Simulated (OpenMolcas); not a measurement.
## Run report: Fe⁴⁺, multiconfigurational calculation

System: Fe⁴⁺, among 8 point charges of −1.6 e at 2.17 Å, cube (Oh), whose field is part of the energies.
Method: state-averaged SS-CASPT2, IPEA shift 0.25, imaginary shift 0.1 hartree, closed shells 3s 3p correlated, active space 4 electrons in the shell 3d, basis ANO-RCC-VDZP, DKH2 scalar Hamiltonian, spin-orbit coupling by RASSI with atomic mean-field integrals (OpenMolcas).

### Results in brief

- outcome: converged; degenerate states are split by up to 260 cm⁻¹
- energy of the lowest spin-free term: −1280.21658 hartree
- energy of the lowest spin-orbit level: −1280.21939 hartree
- CASPT2 correlation energy: −0.2296 hartree
- largest spread among components of a term: 260.2 cm⁻¹
- lowest reference weight: 0.957
- hardware: 1 CPU thread, shared host
- wall time: 3.6 s

### Remarks

The components of ³T1, which symmetry makes degenerate, are split by 260 cm⁻¹ in CASPT2, and those of 18 more by over 50 cm⁻¹. This is an artefact; the levels of such states rest on averages and are uncertain by about as much. To bear in mind: point charges lack covalency, field too small at true ligand charges; small active space favours high spin, ground spin may be wrong.

### Input file
```
&GATEWAY
Coord
1

Fe 0.0 0.0 0.0
Basis=ANO-RCC-VDZP
Group=XYZ
NoMove
AngMom=0.0 0.0 0.0
AMFI
XField
4 Angstrom 0
1.252850 1.252850 1.252850 -1.600000
1.252850 1.252850 -1.252850 -1.600000
1.252850 -1.252850 1.252850 -1.600000
1.252850 -1.252850 -1.252850 -1.600000
&SEWARD
&RASSCF
FileOrb=start.orb
Symmetry=1
Spin=5
nActEl=4 0 0
Inactive=3 6
Ras2=5 0
CIRoot=5 5 1
SDav=5
CIMx=300
Iter=120 100
PrWF=0.3
OrbListing=Nothing
MaxOrb=0
>>> COPY $Project.JobIph JOB001
&RASSCF
FileOrb=start.orb
Symmetry=1
Spin=3
nActEl=4 0 0
Inactive=3 6
Ras2=5 0
CIRoot=45 45 1
SDav=45
CIMx=300
Iter=120 100
PrWF=0.3
OrbListing=Nothing
MaxOrb=0
>>> COPY $Project.JobIph JOB002
&RASSCF
FileOrb=start.orb
Symmetry=1
Spin=1
nActEl=4 0 0
Inactive=3 6
Ras2=5 0
CIRoot=50 50 1
SDav=50
CIMx=300
Iter=120 100
PrWF=0.3
OrbListing=Nothing
MaxOrb=0
>>> COPY $Project.JobIph JOB003
&RASSI
NrOfJobIphs=3 5 45 50
1 2 3 4 5
1 2 3 4 5 6 7 8 9 10 11 12 13 14 15 16 17 18 19 20 21 22 23 24 25 26 27
28 29 30 31 32 33 34 35 36 37 38 39 40 41 42 43 44 45
1 2 3 4 5 6 7 8 9 10 11 12 13 14 15 16 17 18 19 20 21 22 23 24 25 26 27
28 29 30 31 32 33 34 35 36 37 38 39 40 41 42 43 44 45 46 47 48 49 50
IphNames
JOB001
JOB002
JOB003
EJob
SpinOrbit
DIPRint=1.0
SOCoupling=1000.0
Subsets=2
Property=9
'ANGMOM' 1 'ANGMOM' 2 'ANGMOM' 3 'MLTPL  1' 1 'MLTPL  1' 2 'MLTPL  1' 3
'AMFI' 1 'AMFI' 2 'AMFI' 3
SOProperty=3
'ANGMOM' 1 'ANGMOM' 2 'ANGMOM' 3
>>> COPY JOB001 $Project.JobIph
&CASPT2
Multistate=5 1 2 3 4 5
NoMult
Frozen=2 3
IPEA=0.25
Imaginary=0.1
MaxIter=60
WThr=0.0 0.3 0.05
PrWF=0.5
NoMix
>>> COPY JOB002 $Project.JobIph
&CASPT2
Multistate=45 1 2 3 4 5 6 7 8 9 10 11 12 13 14 15 16 17 18 19 20 21 22
23 24 25 26 27 28 29 30 31 32 33 34 35 36 37 38 39 40 41 42 43 44 45
NoMult
Frozen=2 3
IPEA=0.25
Imaginary=0.1
MaxIter=60
WThr=0.0 0.3 0.05
PrWF=0.5
NoMix
>>> COPY JOB003 $Project.JobIph
&CASPT2
Multistate=50 1 2 3 4 5 6 7 8 9 10 11 12 13 14 15 16 17 18 19 20 21 22
23 24 25 26 27 28 29 30 31 32 33 34 35 36 37 38 39 40 41 42 43 44 45 46
47 48 49 50
NoMult
Frozen=2 3
IPEA=0.25
Imaginary=0.1
MaxIter=60
WThr=0.0 0.3 0.05
PrWF=0.5
NoMix
```

The file start.orb holds starting orbitals from an earlier step. A driver script formed the levels outside the program, from RASSI's spin-orbit matrix and the CASPT2 energies (for multi-state variants, the effective Hamiltonian), averaged over the components of each term or state. The log and the time are those of the CASPT2 step.

Run as:
```bash
OMP_NUM_THREADS=1 MOLCAS_MEM=1689 MOLCAS_PROJECT=a pymolcas a.inp > a.log  # once for each step of the input, in one work folder
```

### Log (extracts)
```
--- CASPT2 ---
Orbital specifications:
      -----------------------

      Symmetry species                           1   2
                                                ag  au
      Frozen orbitals                            2   3
      Inactive orbitals                          1   3
      Active orbitals                            5   0
      Secondary orbitals                         7  13
      Deleted orbitals                           0   0
      Number of basis functions                 15  19
Type of calculation                        SS-CASPT2
      Fock operator                              state-specific
      IPEA shift                                 0.25
      Real shift                                 0.00
      Imaginary shift                            0.10
      The input orbitals will be transformed to quasi-canonical
Reference energy:       -1279.9869339604
      E2 (Non-variational):      -0.2295959594
      Shift correction:          -0.0000474758
      E2 (Variational):          -0.2296434353
      Total energy:           -1280.2165773957
      Residual norm:              0.0000002368
      Reference weight:           0.96934
      Contributions to the CASPT2 correlation energy
      Active & Virtual Only:         -0.0246772734
      One Inactive Excited:          -0.1140756790
      Two Inactive Excited:          -0.0908430070
Reference energy:       -1279.9869339604
      E2 (Non-variational):      -0.2295574274
      Shift correction:          -0.0000474126
      E2 (Variational):          -0.2296048400
      Total energy:           -1280.2165388005
      Residual norm:              0.0000002356
      Reference weight:           0.96936
      Contributions to the CASPT2 correlation energy
      Active & Virtual Only:         -0.0246766719
      One Inactive Excited:          -0.1140366746
      Two Inactive Excited:          -0.0908440810
::    CASPT2 Root  1     Total energy:  -1280.21657740
::    CASPT2 Root  2     Total energy:  -1280.21653880
::    CASPT2 Root  3     Total energy:  -1280.21661890
::    CASPT2 Root  4     Total energy:  -1280.21152458
::    CASPT2 Root  5     Total energy:  -1280.21159803
--- CASPT2 ---
Orbital specifications:
      -----------------------

      Symmetry species                           1   2
                                                ag  au
      Frozen orbitals                            2   3
      Inactive orbitals                          1   3
      Active orbitals                            5   0
      Secondary orbitals                         7  13
      Deleted orbitals                           0   0
      Number of basis functions                 15  19
Type of calculation                        SS-CASPT2
      Fock operator                              state-specific
      IPEA shift                                 0.25
      Real shift                                 0.00
      Imaginary shift                            0.10
      The input orbitals will be transformed to quasi-canonical
Reference energy:       -1279.8667690566
      E2 (Non-variational):      -0.2313114268
      Shift correction:          -0.0000505915
      E2 (Variational):          -0.2313620182
      Total energy:           -1280.0981310748
      Residual norm:              0.0000001061
      Reference weight:           0.96876
      Contributions to the CASPT2 correlation energy
      Active & Virtual Only:         -0.0234565993
      One Inactive Excited:          -0.1219475686
      Two Inactive Excited:          -0.0859072588
Reference energy:       -1279.8667690566
      E2 (Non-variational):      -0.2313146840
      Shift correction:          -0.0000506183
      E2 (Variational):          -0.2313653023
      Total energy:           -1280.0981343588
      Residual norm:              0.0000001060
      Reference weight:           0.96876
      Contributions to the CASPT2 correlation energy
      Active & Virtual Only:         -0.0234617364
      One Inactive Excited:          -0.1219512901
      Two Inactive Excited:          -0.0859016575
::    CASPT2 Root  1     Total energy:  -1280.09813107
::    CASPT2 Root  2     Total energy:  -1280.09813436
::    CASPT2 Root  3     Total energy:  -1280.09791438
::    CASPT2 Root  4     Total energy:  -1280.09630598
::    CASPT2 Root  5     Total energy:  -1280.09628975
::    CASPT2 Root  6     Total energy:  -1280.09674427
::    CASPT2 Root  7     Total energy:  -1280.09452242
::    CASPT2 Root  8     Total energy:  -1280.09459562
::    CASPT2 Root  9     Total energy:  -1280.09460496
::    CASPT2 Root 10     Total energy:  -1280.09315109
::    CASPT2 Root 11     Total energy:  -1280.09319872
::    CASPT2 Root 12     Total energy:  -1280.09523832
::    CASPT2 Root 13     Total energy:  -1280.09522749
::    CASPT2 Root 14     Total energy:  -1280.09521729
::    CASPT2 Root 15     Total energy:  -1280.08729609
::    CASPT2 Root 16     Total energy:  -1280.08769443
::    CASPT2 Root 17     Total energy:  -1280.08769403
::    CASPT2 Root 18     Total energy:  -1280.08719126
::    CASPT2 Root 19     Total energy:  -1280.08672402
::    CASPT2 Root 20     Total energy:  -1280.08670472
::    CASPT2 Root 21     Total energy:  -1280.08557894
::    CASPT2 Root 22     Total energy:  -1280.07527008
::    CASPT2 Root 23     Total energy:  -1280.07529780
::    CASPT2 Root 24     Total energy:  -1280.07529982
::    CASPT2 Root 25     Total energy:  -1280.07174694
::    CASPT2 Root 26     Total energy:  -1280.07146763
::    CASPT2 Root 27     Total energy:  -1280.06967199
::    CASPT2 Root 28     Total energy:  -1280.06965303
::    CASPT2 Root 29     Total energy:  -1280.07003238
::    CASPT2 Root 30     Total energy:  -1280.06900946
--- CASPT2 ---
Orbital specifications:
      -----------------------

      Symmetry species                           1   2
                                                ag  au
      Frozen orbitals                            2   3
      Inactive orbitals                          1   3
      Active orbitals                            5   0
      Secondary orbitals                         7  13
      Deleted orbitals                           0   0
      Number of basis functions                 15  19
Type of calculation                        SS-CASPT2
      Fock operator                              state-specific
      IPEA shift                                 0.25
      Real shift                                 0.00
      Imaginary shift                            0.10
      The input orbitals will be transformed to quasi-canonical
Reference energy:       -1279.8093340433
      E2 (Non-variational):      -0.2297372699
      Shift correction:          -0.0000472613
      E2 (Variational):          -0.2297845312
      Total energy:           -1280.0391185745
      Residual norm:              0.0000000564
      Reference weight:           0.96970
      Contributions to the CASPT2 correlation energy
      Active & Virtual Only:         -0.0222343411
      One Inactive Excited:          -0.1236065127
      Two Inactive Excited:          -0.0838964161
Reference energy:       -1279.8071805018
      E2 (Non-variational):      -0.2318461180
      Shift correction:          -0.0000493489
      E2 (Variational):          -0.2318954669
      Total energy:           -1280.0390759687
      Residual norm:              0.0000000744
      Reference weight:           0.96895
      Contributions to the CASPT2 correlation energy
      Active & Virtual Only:         -0.0221892369
      One Inactive Excited:          -0.1266025631
      Two Inactive Excited:          -0.0830543180
::    CASPT2 Root  1     Total energy:  -1280.03911857
::    CASPT2 Root  2     Total energy:  -1280.03907597
::    CASPT2 Root  3     Total energy:  -1280.03877170
::    CASPT2 Root  4     Total energy:  -1280.03843791
::    CASPT2 Root  5     Total energy:  -1280.03672570
::    CASPT2 Root  6     Total energy:  -1280.03674955
::    CASPT2 Root  7     Total energy:  -1280.03672669
::    CASPT2 Root  8     Total energy:  -1280.03395626
::    CASPT2 Root  9     Total energy:  -1280.03394906
::    CASPT2 Root 10     Total energy:  -1280.03392710
::    CASPT2 Root 11     Total energy:  -1280.03265380
::    CASPT2 Root 12     Total energy:  -1280.03261309
::    CASPT2 Root 13     Total energy:  -1280.03195777
::    CASPT2 Root 14     Total energy:  -1280.04257786
::    CASPT2 Root 15     Total energy:  -1280.04206797
::    CASPT2 Root 16     Total energy:  -1280.04192975
::    CASPT2 Root 17     Total energy:  -1280.04183131
::    CASPT2 Root 18     Total energy:  -1280.04038374
::    CASPT2 Root 19     Total energy:  -1280.04003063
::    CASPT2 Root 20     Total energy:  -1280.03501077
::    CASPT2 Root 21     Total energy:  -1280.03476598
::    CASPT2 Root 22     Total energy:  -1280.03496362
::    CASPT2 Root 23     Total energy:  -1280.02809059
::    CASPT2 Root 24     Total energy:  -1279.99505346
::    CASPT2 Root 25     Total energy:  -1279.99504343
::    CASPT2 Root 26     Total energy:  -1279.99495644
::    CASPT2 Root 27     Total energy:  -1279.98841574
::    CASPT2 Root 28     Total energy:  -1279.98814200
::    CASPT2 Root 29     Total energy:  -1279.96354347
::    CASPT2 Root 30     Total energy:  -1279.96169934
```

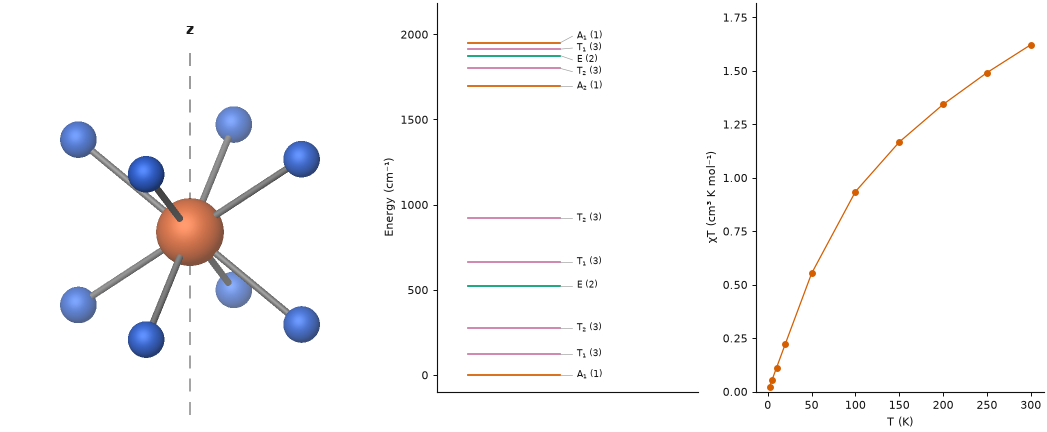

Fe⁴⁺ (3d⁴) among 8 point charges of −1.6 e at 2.17 Å, arranged as: cube (Oh), with its levels and susceptibility. Labels give the representation in O, Td, D4 or D3 as the site allows (double group for half-integer spin) where it could be assigned and, in brackets, the degeneracy; spin-free states, where drawn, share the zero of the spin-orbit levels. Powder susceptibility by Van Vleck's formula. The ground level is A₁, non-degenerate, 100 % from states of spin multiplicity 5. The next level lies at 122 cm⁻¹ (T₁). χT is 0.0222 cm³ K mol⁻¹ at 2 K and 1.62 at 300 K, an effective moment of 3.60 μB.
